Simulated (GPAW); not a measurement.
# The Ti L₃ edge of TiNCl in polarised light

TiNCl in the orthorhombic space group Pmmn, with a = 3.258 Å, b = 3.937 Å and c = 7.803 Å. The absorbing Ti atom has four N at 2.01 Å and two Cl at 2.42 Å as nearest neighbours. GPAW gave the spectrum, with LDA and dipole transitions into the empty bands. One of the 24 atoms of the repeated cell carries a full core hole. Each line is drawn as a Gaussian of 0.9 eV full width that widens to 3.5 eV at 25 eV.

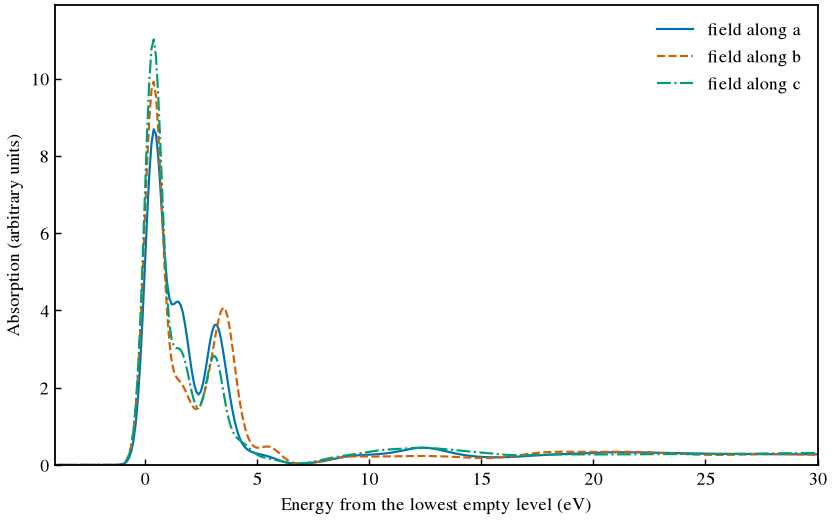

The highest maximum belongs to the field along c, at 0.4 eV; the curve for the field along b peaks at 0.4 eV with 90 % of that height and the curve for the field along a peaks at 0.4 eV with 79 % of that height. The L₂ edge, which follows at higher energy, isn't included. The coupling between the 2p hole and the 3d electrons, which reshapes the L edges of such metals, is left out. The cell is small for a core hole: its images are 7.6 Å away.

Unless a measurement is named, the values are calculated.

Wall times of the underlying runs (GPAW, LDA, TiNCl, cutoff 500 eV), all on 4 MPI ranks of Arm Neoverse V1, shared host:

| run | atoms | k-mesh | spectrum's k-mesh | empty bands | core hole | wall time |
| --- | --- | --- | --- | --- | --- | --- |
| SCF | 6 | 8×6×3 | – | – | – | 23 s |
| core-level spectrum | 24 | 3×3×3 | 4×4×4 | 280 | FCH | 19 min |
